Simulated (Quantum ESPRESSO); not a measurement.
# SrO: phonon dispersion

SrO in the cubic space group Fm3̄m, with a = 5.065 Å. The phonons were computed with LDA in Quantum ESPRESSO by linear response on a 4 × 4 × 4 mesh of wavevectors (a plane-wave cutoff of 612 eV and 8 × 8 × 8 k-points), at the computed lattice constants. The density of states beside it is slightly smoothed.

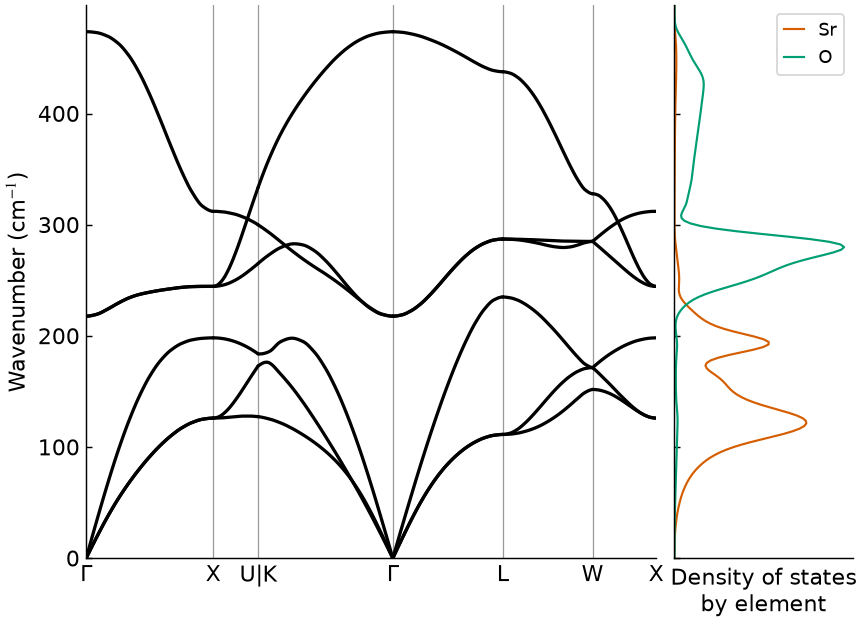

The primitive cell holds two atoms, which makes six branches: three acoustic ones and three optical ones. The top of the dispersion is 474 cm⁻¹, reached at Γ. In the lowest 30 % of the frequency range Sr has 96 % of the density of states, in the highest quarter O has 95 %. The density of states peaks near 280 cm⁻¹; half of all modes lie below 228 cm⁻¹. The slopes of the acoustic branches next to Γ give speeds of sound towards X of 3.5 km/s for the two transverse waves and 6.2 km/s for the longitudinal one. Along Γ–X, for example, the two lowest branches coincide: they are the transverse acoustic pair, which reaches 126 cm⁻¹ at X. At 300 K the thermal energy kT corresponds to 209 cm⁻¹; the harmonic heat capacity then reaches 89 % of the classical 3R per mole of atoms.

Wall times in the study that this comes from, which may hold more runs than are used here (LDA, SrO, 2 atoms, k-mesh 8×8×8, cutoff 45 Ry), on shared hosts:

| program | run | q-mesh | hardware | wall time |
| --- | --- | --- | --- | --- |
| Quantum ESPRESSO's pw.x | SCF | – | 2 MPI ranks of AMD EPYC 9R14 (Zen 4) | 8.2 s |
| Quantum ESPRESSO's ph.x | phonons by linear response | 4×4×4 | 2 MPI ranks of AMD EPYC 9R14 (Zen 4) | 16 min |
| Quantum ESPRESSO's matdyn.x | phonon dispersion | 4×4×4 | 1 thread of AMD EPYC 9R14 (Zen 4) | 0.98 s |

Each time is that of one step. Some steps read the files of earlier runs, which need not all be listed here.

[This study's Quantum ESPRESSO runs used version 7.5.]
